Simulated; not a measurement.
# The crystal structure of MgTe₂

MgTe₂ (space group Pa3̄, No. 205); a = 6.930 Å. Cell and atoms were relaxed with LDA.

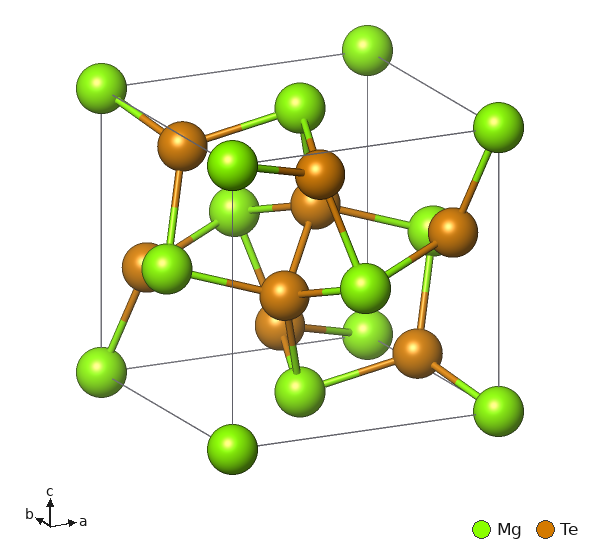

The picture shows more atoms than one cell owns: a corner is shared by eight cells, an edge by four and a face by two. That gives:

| element | place | drawn | share of each | atoms |
| --- | --- | --- | --- | --- |
| Mg | at a corner | 8 | 1/8 | 1 |
| Mg | on a face | 6 | 1/2 | 3 |
| Te | inside | 8 | 1 | 8 |

So the cell holds 4 Mg and 8 Te, which is four formula units of MgTe₂.

Its volume is 332.84 Å³ and the atoms in it weigh 1118.02 u, so the density is 1118.02 × 1.6605 / 332.84 = 5.58 g/cm³.

The run says nothing on whether this crystal structure is the stable one.

Cost of the run (cell relaxation, LDA, MgTe2, 12 atoms, k-mesh 4×4×4, cutoff 420 eV): 18 s of wall time on 4 threads of Arm Neoverse V2, shared host.
